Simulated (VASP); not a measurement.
# Nb2SnC: the relaxed cell at several levels

Wanted: equilibrium cells of Nb2SnC at many levels, with their cost. The levels: LDA, PBEsol, r2SCAN, r2SCAN + rVV10, optB88-vdW, AM05 and PBEsol + D3(BJ). The start is a computed cell from the Materials Project.

Main program and level: VASP 6.6.1; LDA; plane waves and PAW (Nb_sv, Sn_d, C), in the first sound run; inputs show where later runs differ.

**1. Set-up**

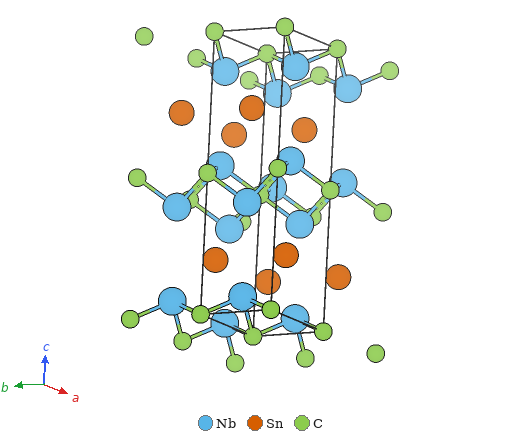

The cell as given, from a free direction (niobium blue, tin orange, carbon green). 2×2×1 cells are drawn. Bonds to atoms that aren't drawn are left out. Some periodic images of atoms are drawn too.

As a file:

```cif
data_structure
_symmetry_space_group_name_H-M 'P 1'
_symmetry_Int_Tables_number 1
_cell_length_a 3.2832
_cell_length_b 3.2832
_cell_length_c 13.7686
_cell_angle_alpha 90.000
_cell_angle_beta 90.000
_cell_angle_gamma 120.000
_cell_volume 128.53
loop_
_atom_site_label
_atom_site_type_symbol
_atom_site_fract_x
_atom_site_fract_y
_atom_site_fract_z
_atom_site_occupancy
Nb1 Nb 0.33333 0.66667 0.08332 1
Nb2 Nb 0.33333 0.66667 0.41668 1
Nb3 Nb 0.66667 0.33333 0.58332 1
Nb4 Nb 0.66667 0.33333 0.91668 1
Sn5 Sn 0.33333 0.66667 0.75000 1
Sn6 Sn 0.66667 0.33333 0.25000 1
C7 C 0.00000 0.00000 0.00000 1
C8 C 0.00000 0.00000 0.50000 1
```

**2. Relaxation with LDA**

The start need not lie at this functional's minimum. ISIF = 3 frees volume, shape and positions, and EDIFFG sets the threshold on forces and stress at which the search stops. LDA, the lowest rung, knows the local density alone.

The input, INCAR:

```
SYSTEM = Nb2SnC
PREC = Accurate
ENCUT = 560
EDIFF = 1E-06
NELM = 100
ISMEAR = -1
SIGMA = 0.05
LREAL = .FALSE.
ALGO = Normal
GGA = CA
NBANDS = 54
LASPH = .TRUE.
LORBIT = 11
LWAVE = .FALSE.
LCHARG = .FALSE.
KPAR = 8
IBRION = 2
NSW = 60
ISIF = 3
EDIFFG = -0.01
```

The input, POSCAR:

```
Nb2SnC
1.0
    3.2832070688      0.0000000000      0.0000000000
   -1.6416035344      2.8433407275      0.0000000000
    0.0000000000      0.0000000000     13.7686115800
Nb Sn C
4 2 2
Direct
    0.3333333300      0.6666666700      0.0833157100
    0.3333333300      0.6666666700      0.4166842900
    0.6666666700      0.3333333300      0.5833157100
    0.6666666700      0.3333333300      0.9166842900
    0.3333333300      0.6666666700      0.7500000000
    0.6666666700      0.3333333300      0.2500000000
    0.0000000000      0.0000000000      0.0000000000
    0.0000000000      0.0000000000      0.5000000000
```

The input, KPOINTS:

```
Automatic mesh
0
Gamma
9 9 2
0 0 0
```

The projector-augmented-wave data sets are Nb_sv, Sn_d and C (PBE family, release 64).

Run with:

```sh
> mpirun -np 8 vasp_std
```

The log of the run:

```text
[banner, memory and clock lines left out]
running    8 mpi-ranks, on    1 nodes
 distrk:  each k-point on    1 cores,    8 groups
 distr:  one band on    1 cores,    1 groups

 POSCAR found type information on POSCAR NbSnC
 POSCAR found :  3 types and       8 ions
|                                                                             |
|           W    W    AA    RRRRR   N    N  II  N    N   GGGG   !!!           |
|           W    W   A  A   R    R  NN   N  II  NN   N  G    G  !!!           |
|           W    W  A    A  R    R  N N  N  II  N N  N  G       !!!           |
|           W WW W  AAAAAA  RRRRR   N  N N  II  N  N N  G  GGG   !            |
|           WW  WW  A    A  R   R   N   NN  II  N   NN  G    G                |
|           W    W  A    A  R    R  N    N  II  N    N   GGGG   !!!           |
|                                                                             |
|     For optimal performance we recommend to set                             |
|       NCORE = 2 up to number-of-cores-per-socket                            |
|     NCORE specifies how many cores store one orbital (NPAR=cpu/NCORE).      |
|     This setting can greatly improve the performance of VASP for DFT.       |
|     The default, NCORE=1 might be grossly inefficient on modern             |
|     multi-core architectures or massively parallel machines. Do your        |
|     Unfortunately you need to use the default for GW and RPA                |
|     calculations (for HF NCORE is supported but not extensively tested      |
|     yet).                                                                   |
|                                                                             |

|                                                                             |
|               ----> ADVICE to this user running VASP <----                  |
|                                                                             |
|     You enforced a specific xc type in the INCAR file but a different       |
|     [... a line on the potential file left out ...]
|     I HOPE YOU KNOW WHAT YOU ARE DOING!                                     |
|                                                                             |

 LDA part: xc-table for (Slater(with rela. corr.)+CA(PZ))
 , standard interpolation
 POSCAR, INCAR and KPOINTS ok, starting setup
 FFT: planning ... GRIDC
 FFT: planning ... GRID_SOFT
 FFT: planning ... GRID
 WAVECAR not read
 entering main loop
       N       E                     dE             d eps       ncg     rms          rms(c)
DAV:   1     0.142314181506E+04    0.14231E+04   -0.44843E+04  2702   0.233E+03
DAV:   2     0.158904119435E+03   -0.12642E+04   -0.12319E+04  2608   0.801E+02
DAV:   3    -0.629853805040E+02   -0.22189E+03   -0.21454E+03  3508   0.284E+02
DAV:   4    -0.866513515563E+02   -0.23666E+02   -0.23233E+02  3984   0.838E+01
DAV:   5    -0.883932789401E+02   -0.17419E+01   -0.17308E+01  4720   0.203E+01    0.211E+01
DAV:   6    -0.786181235643E+02    0.97752E+01   -0.62102E+01  3752   0.294E+01    0.611E+00
DAV:   7    -0.786486197056E+02   -0.30496E-01   -0.57887E+00  4176   0.102E+01    0.358E+00
DAV:   8    -0.786032076300E+02    0.45412E-01   -0.88689E-01  4048   0.355E+00    0.152E+00
DAV:   9    -0.785912001202E+02    0.12008E-01   -0.18118E-01  3936   0.177E+00    0.615E-01
DAV:  10    -0.785900800993E+02    0.11200E-02   -0.21091E-02  3816   0.810E-01    0.196E-01
DAV:  11    -0.785901349586E+02   -0.54859E-04   -0.32540E-03  4152   0.287E-01    0.473E-02
DAV:  12    -0.785901476074E+02   -0.12649E-04   -0.17133E-04  3968   0.750E-02    0.235E-02
DAV:  13    -0.785901472814E+02    0.32597E-06   -0.37256E-05  3816   0.385E-02    0.110E-02
DAV:  14    -0.785901473194E+02   -0.38037E-07   -0.47356E-06  2880   0.111E-02
   1 F= -.78590147E+02 E0= -.78573197E+02  d E =-.785901E+02
 curvature:   0.00 expect dE= 0.000E+00 dE for cont linesearch  0.000E+00
 trial: gam= 0.00000 g(F)=  0.775E-01 g(S)=  0.109E+01 ort = 0.000E+00 (trialstep = 0.100E+01)
 search vector abs. value=  0.117E+01
 bond charge predicted
       N       E                     dE             d eps       ncg     rms          rms(c)
DAV:   1    -0.928325299229E+02   -0.14242E+02   -0.48179E+02  2764   0.189E+02    0.305E+01
DAV:   2    -0.805722233490E+02    0.12260E+02   -0.48780E+01  3206   0.661E+01    0.124E+01
DAV:   3    -0.776477361559E+02    0.29245E+01   -0.15037E+01  4120   0.271E+01    0.659E+00
DAV:   4    -0.777422875735E+02   -0.94551E-01   -0.20643E+00  4060   0.777E+00    0.247E+00
DAV:   5    -0.777833676761E+02   -0.41080E-01   -0.65267E-01  4368   0.492E+00    0.237E+00
DAV:   6    -0.778280841932E+02   -0.44717E-01   -0.12248E-01  4520   0.144E+00    0.106E+00
DAV:   7    -0.778342491546E+02   -0.61650E-02   -0.34897E-02  4416   0.740E-01    0.266E-01
DAV:   8    -0.778345230536E+02   -0.27390E-03   -0.34275E-03  4072   0.289E-01    0.794E-02
DAV:   9    -0.778345466592E+02   -0.23606E-04   -0.31771E-04  4384   0.771E-02    0.514E-02
DAV:  10    -0.778345451357E+02    0.15235E-05   -0.16598E-04  3696   0.599E-02    0.209E-02
DAV:  11    -0.778345350165E+02    0.10119E-04   -0.42812E-05  3352   0.308E-02    0.114E-02
DAV:  12    -0.778345355099E+02   -0.49332E-06   -0.37361E-06  2728   0.915E-03
   2 F= -.77834536E+02 E0= -.77824895E+02  d E =0.755612E+00
[... from here on, the cycles between the ionic steps are left out ...]
   3 F= -.78789020E+02 E0= -.78774407E+02  d E =-.198873E+00
   4 F= -.78789262E+02 E0= -.78774729E+02  d E =-.199115E+00
   5 F= -.78789210E+02 E0= -.78774731E+02  d E =-.199062E+00
   6 F= -.78792347E+02 E0= -.78777247E+02  d E =-.313726E-02
   7 F= -.78793019E+02 E0= -.78777412E+02  d E =-.380978E-02
   8 F= -.78792932E+02 E0= -.78777334E+02  d E =0.873538E-04
   9 F= -.78793106E+02 E0= -.78777505E+02  d E =-.871054E-04
  10 F= -.78793106E+02 E0= -.78777504E+02  d E =-.870742E-04
  11 F= -.78793106E+02 E0= -.78777504E+02  d E =-.864785E-04
  12 F= -.78793106E+02 E0= -.78777503E+02  d E =-.871654E-04
 curvature:  -0.01 expect dE=-0.598E-06 dE for cont linesearch -0.161E-06
 ZBRENT: accuracy reached
 trial: gam=-0.05545 g(F)=  0.370E-04 g(S)=  0.106E-04 ort = 0.689E-04 (trialstep = 0.876E+00)
 search vector abs. value=  0.412E-04
 bond charge predicted
       N       E                     dE             d eps       ncg     rms          rms(c)
DAV:   1    -0.787931284036E+02   -0.21014E-04   -0.67647E-03  3312   0.589E-01    0.424E-02
DAV:   2    -0.787931350398E+02   -0.66362E-05   -0.60029E-04  3028   0.171E-01    0.187E-02
DAV:   3    -0.787931283651E+02    0.66746E-05   -0.45270E-05  4106   0.460E-02    0.839E-03
DAV:   4    -0.787931280265E+02    0.33861E-06   -0.52326E-06  2988   0.112E-02
  13 F= -.78793128E+02 E0= -.78777649E+02  d E =-.215572E-04
 trial-energy change:   -0.000022  1 .order   -0.000025   -0.000038   -0.000012
 step:   1.2667(harm=  1.2667)  dis= 0.00083  next Energy=   -78.793134 (dE=-0.278E-04)
 reached required accuracy - stopping structural energy minimisation
```

Wall time 4.9 min (8 MPI ranks of AMD EPYC 7R43, shared host); peak memory 2.9 GiB; 39 min of CPU time.

The logs omit lines about the potential files and the build; timing stands in the text.

Parts of OUTCAR (step 2):

```text
ion  position               nearest neighbor table
   1  0.333  0.667  0.083-   7 2.22   7 2.22   7 2.22   4 2.98   4 2.98   4 2.98   6 2.98   6 2.98
                             6 2.98
   2  0.333  0.667  0.417-   8 2.22   8 2.22   8 2.22   3 2.98   3 2.98   3 2.98   6 2.98   6 2.98
                             6 2.98
   3  0.667  0.333  0.583-   8 2.22   8 2.22   8 2.22   2 2.98   2 2.98   2 2.98   5 2.98   5 2.98
                             5 2.98
   4  0.667  0.333  0.917-   7 2.22   7 2.22   7 2.22   1 2.98   1 2.98   1 2.98   5 2.98   5 2.98
                             5 2.98
   5  0.333  0.667  0.750-   3 2.98   4 2.98   3 2.98   4 2.98   3 2.98   4 2.98
   6  0.667  0.333  0.250-   1 2.98   2 2.98   1 2.98   2 2.98   1 2.98   2 2.98
   7  0.000  0.000  0.000-   1 2.22   4 2.22   4 2.22   1 2.22   4 2.22   1 2.22
   8  0.000  0.000  0.500-   2 2.22   3 2.22   3 2.22   2 2.22   3 2.22   2 2.22

  LATTYP: Found a hexagonal cell.
 ALAT       =     3.2832070688
 C/A-ratio  =     4.1936470321

 Subroutine GETGRP returns: Found 24 space group operations
 (whereof 12 operations were pure point group operations)

The static configuration has the point symmetry D_3d.
 The point group associated with its full space group is D_6h.

 Found     24 irreducible k-points:

   k-points           NKPTS =     24   k-points in BZ     NKDIM =     24   number of bands    NBANDS=     54

   dimension x,y,z NGX =    28 NGY =   28 NGZ =  108
   dimension x,y,z NGXF=    56 NGYF=   56 NGZF=  216

   ENCUT  =  560.0 eV  41.16 Ry    6.42 a.u.   6.34  6.34 26.57*2*pi/ulx,y,z

   NELECT =      88.0000    total number of electrons

 k-points in reciprocal lattice and weights: Automatic mesh
   0.00000000  0.00000000  0.00000000       0.006
   0.11111111 -0.00000000  0.00000000       0.037
   0.22222222  0.00000000  0.00000000       0.037
   0.33333333  0.00000000  0.00000000       0.037
   0.44444444  0.00000000  0.00000000       0.037
   0.11111111  0.11111111  0.00000000       0.037
   0.22222222  0.11111111  0.00000000       0.074
   0.33333333  0.11111111  0.00000000       0.074
   0.44444444  0.11111111  0.00000000       0.037
[...]
0.33333333  0.22222222  0.50000000       0.074
   0.33333333  0.33333333  0.50000000       0.012

 average (electrostatic) potential at core
       1 -76.7154       2 -76.7154       3 -76.7154       4 -76.7154       5 -94.8646
       6 -94.8646       7 -43.0122       8 -43.0122

 E-fermi :  11.7011

 k-point     1 :       0.0000    0.0000    0.0000
  band No.  band energies     occupation
    ...
     40      10.8627      2.00000
     41      10.8800      2.00000
     42      10.8800      2.00000
     43      11.0880      1.99999
     44      11.2982      1.99937
     45      12.2894      0.00002
     46      12.2894      0.00002
     47      12.5622      0.00000
     48      12.5622      0.00000
     49      13.8095      0.00000
    ...

 k-point     2 :       0.1111   -0.0000    0.0000
  band No.  band energies     occupation
    ...
     41      10.9727      2.00000
     42      11.0216      2.00000
     43      11.0684      1.99999
     44      11.2989      1.99936
     45      11.6309      1.60585
     46      12.1742      0.00016
     47      12.2407      0.00004
     48      12.5166      0.00000
     49      13.8727      0.00000
     50      13.9375      0.00000
    ...

 k-point     3 :       0.2222    0.0000    0.0000
  band No.  band energies     occupation
    ...
     41      10.3789      2.00000
     42      10.6059      2.00000
     43      11.3204      1.99901
     44      11.5022      1.96328
     45      11.5496      1.90793
     46      12.1708      0.00017
     47      12.4624      0.00000
     48      12.8382      0.00000
     49      13.8167      0.00000
     50      13.8278      0.00000
    ...

  Total       -0.0098597     -0.0098597      0.0180920     -0.0000000     -0.0000000      0.0000000
  in kB       -0.1290663     -0.1290663      0.2368297     -0.0000000     -0.0000000      0.0000000
  external PRESSURE =      -0.0071009 kB  Pullay stress =       0.0000000 kB

  energy-cutoff  :      560.00
  volume of cell :      122.39
      direct lattice vectors                 reciprocal lattice vectors
     3.218308845 -0.000000000  0.000000000     0.310722199  0.179395545  0.000000000
    -1.609154422  2.787137217  0.000000000     0.000000000  0.358791090  0.000000000
    -0.000000000 -0.000000000 13.645008116    -0.000000000 -0.000000000  0.073286875

 POSITION                                       TOTAL-FORCE (eV/Angst)
 -----------------------------------------------------------------------------------
     -0.00000      1.85809      1.13139        -0.000000     -0.000000     -0.004082
     -0.00000      1.85809      5.69111        -0.000000      0.000000      0.004082
      1.60915      0.92905      7.95390         0.000000     -0.000000     -0.004082
      1.60915      0.92905     12.51362         0.000000      0.000000      0.004082
     -0.00000      1.85809     10.23376        -0.000000      0.000000     -0.000000
      1.60915      0.92905      3.41125        -0.000000     -0.000000     -0.000000
      0.00000      0.00000     13.64501        -0.000000     -0.000000     -0.000000
      0.00000      0.00000      6.82250        -0.000000      0.000000     -0.000000
 -----------------------------------------------------------------------------------
    total drift:                               -0.000024      0.000014     -0.000000

  FREE ENERGIE OF THE ION-ELECTRON SYSTEM (eV)
  ---------------------------------------------------
  free  energy   TOTEN  =       -78.7931280265 eV

  energy  without entropy=      -78.7621707797  energy(sigma->0) =      -78.77764940

 reached required accuracy - stopping structural energy minimisation

 total charge
# of ion       s       p       d       tot
------------------------------------------
    1        2.166   6.039   2.542  10.747
    2        2.166   6.039   2.542  10.747
    3        2.166   6.039   2.542  10.747
    4        2.166   6.039   2.542  10.747
    5        1.170   1.300  10.030  12.499
    6        1.170   1.300  10.030  12.499
    7        0.869   1.551   0.000   2.420
    8        0.869   1.551   0.000   2.420
--------------------------------------------------
tot         12.742  29.858  30.227  72.827

[... 3 further parts left out ...]
```

CONTCAR:

```
Nb2SnC
   1.00000000000000
     3.2183088446263866   -0.0000000000000000    0.0000000000000000
    -1.6091544223131933    2.7871372167031123    0.0000000000000000
    -0.0000000000000000   -0.0000000000000000   13.6450081156575411
  Nb              Sn              C
     4     2     2
Direct
     0.3333333300000021    0.6666666699999979    0.0829162103487006
     0.3333333300000021    0.6666666699999979    0.4170837896512994
     0.6666666699999979    0.3333333300000021    0.5829162103487006
     0.6666666699999979    0.3333333300000021    0.9170837896512994
     0.3333333300000021    0.6666666699999979    0.7500000000000000
     0.6666666699999979    0.3333333300000021    0.2500000000000000
     0.0000000000000000    0.0000000000000000    1.0000000000000000
     0.0000000000000000    0.0000000000000000    0.5000000000000000
```

The k-mesh is coarse for a metal. The PAW data sets were made with PBE, though LDA sets exist; this is a small mismatch. The run keeps the 24 symmetry operations of its start, so it cannot find a distortion of lower symmetry.

The steps of the relaxation:

| step | energy less that of the first step (eV) | largest force (eV/Å) | pressure (GPa) | volume (Å³) |
| --- | --- | --- | --- | --- |
| 1 | 0.0000 | 0.6336 | -9.68 | 128.53 |
| 2 | 0.7556 | 2.0498 | 27.16 | 111.31 |
| 3 | -0.1989 | 0.0358 | -0.42 | 122.80 |
| 4 | -0.1991 | 0.0600 | -0.09 | 122.62 |
| 5 | -0.1991 | 0.0758 | 0.12 | 122.51 |
| 6 | -0.2022 | 0.0284 | 0.16 | 122.36 |
| 7 | -0.2029 | 0.0040 | 0.18 | 122.25 |
| 8 | -0.2028 | 0.0287 | -0.32 | 122.56 |
| 9 | -0.2030 | 0.0148 | -0.02 | 122.38 |
| 10 | -0.2030 | 0.0142 | -0.01 | 122.37 |
| 11 | -0.2030 | 0.0136 | 0.01 | 122.37 |
| 12 | -0.2030 | 0.0139 | 0.03 | 122.37 |
| 13 | -0.2030 | 0.0041 | 0.00 | 122.39 |

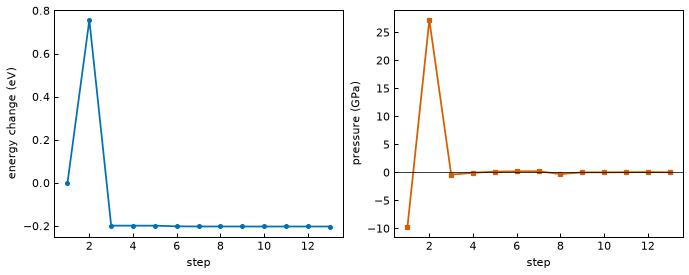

Energy and pressure along the relaxation.

| conventional cell, symmetrised | before | after | change |
| --- | --- | --- | --- |
| a (Å) | 3.283 | 3.218 | -2.0 % |
| b (Å) | 3.283 | 3.218 | -2.0 % |
| c (Å) | 13.769 | 13.645 | -0.9 % |
| volume (Å³/atom) | 16.07 | 15.30 | -4.8 % |

Final coordinates:

```xyz
8
Lattice="3.2183 0.0000 0.0000 -1.6092 2.7871 0.0000 0.0000 0.0000 13.6450" Properties=species:S:1:pos:R:3 pbc="T T T"
Nb    0.0000    1.8581    1.1314
Nb    0.0000    1.8581    5.6911
Nb    1.6092    0.9290    7.9539
Nb    1.6092    0.9290   12.5136
Sn    0.0000    1.8581   10.2338
Sn    1.6092    0.9290    3.4113
C     0.0000    0.0000    0.0000
C     0.0000    0.0000    6.8225
```

This step gave:

| Item | Value |
| --- | --- |
| electrons | 88 |
| bands | 54 |
| irreducible k-points | 24 |
| symmetry operations | 24 |
| free energy (TOTEN) | -78.7931 eV |
| energy at zero smearing | -78.7776 eV |
| Fermi energy | 11.70 eV |
| pressure | -7.10e-4 GPa |
| metallic | yes |
| SCF cycles over all ionic steps | 90 |

It ends with a largest force of 0.004 eV/Å and a pressure of 0.00 GPa. The conventional cell has a = 3.218 and c = 13.645 Å.

[end of part 1 of 3]

[Lines on the potential files, build, host, timing and source positions are cut from VASP's logs without a mark.]

[Logs are printed without paths, hosts, clocks, repeated set-up lines and the standing remarks that a program may print on its own settings, such as how far it seeks lower states.]

[Hosts, paths, dates, database ids (printed as entryN), source tags and the programs' standing remarks are cut or masked in the printed files.]

[A measured line is paired with the nearest computed mode of its activity, which favours agreement.]

[In band tables of VASP the shares of atoms and orbitals are scaled to a sum of 1 inside the atoms' spheres.]
